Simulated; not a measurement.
# SrCl₂: which phonons feel the volume

SrCl₂ (space group Fm3̄m, No. 225); a = 7.041 Å. Phonons computed with PBE from force constants that density-functional perturbation theory gave on 2 × 2 × 2 wavevectors (a plane-wave cutoff of 420 eV and 6 × 6 × 6 k-points).

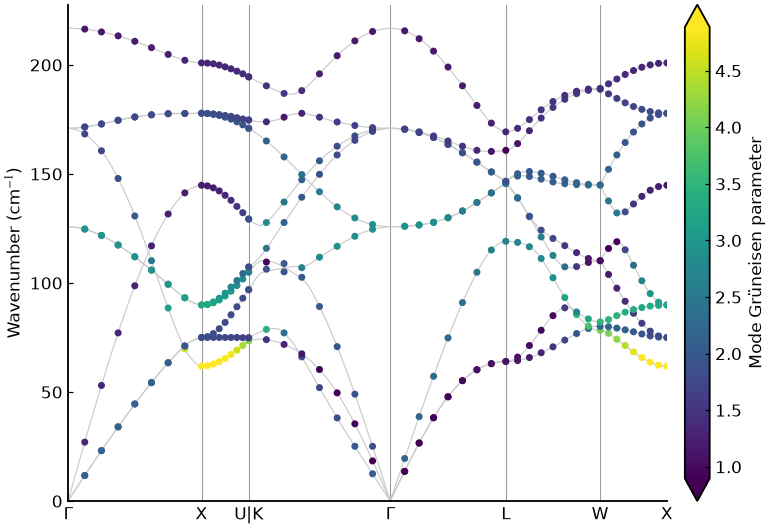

The Grüneisen parameter of a mode, −d ln ω / d ln V, tells how its frequency responds to a change of volume; here it comes from phonons at 98.5 and 101.5 % of the volume. Apart from Γ itself it runs on this path from 0.61 (between Γ and K, about 12 % of the way from Γ, 18.4 cm⁻¹) to 5.48 (at X, 61.8 cm⁻¹). All the modes shown soften when the crystal expands.

Cost of the run (DFPT phonons, PBE, SrCl2, 3 atoms, k-mesh 6×6×6, cutoff 420 eV, q-mesh 2×2×2): 20 s of wall time on 4 threads of Arm Neoverse V1, shared host.
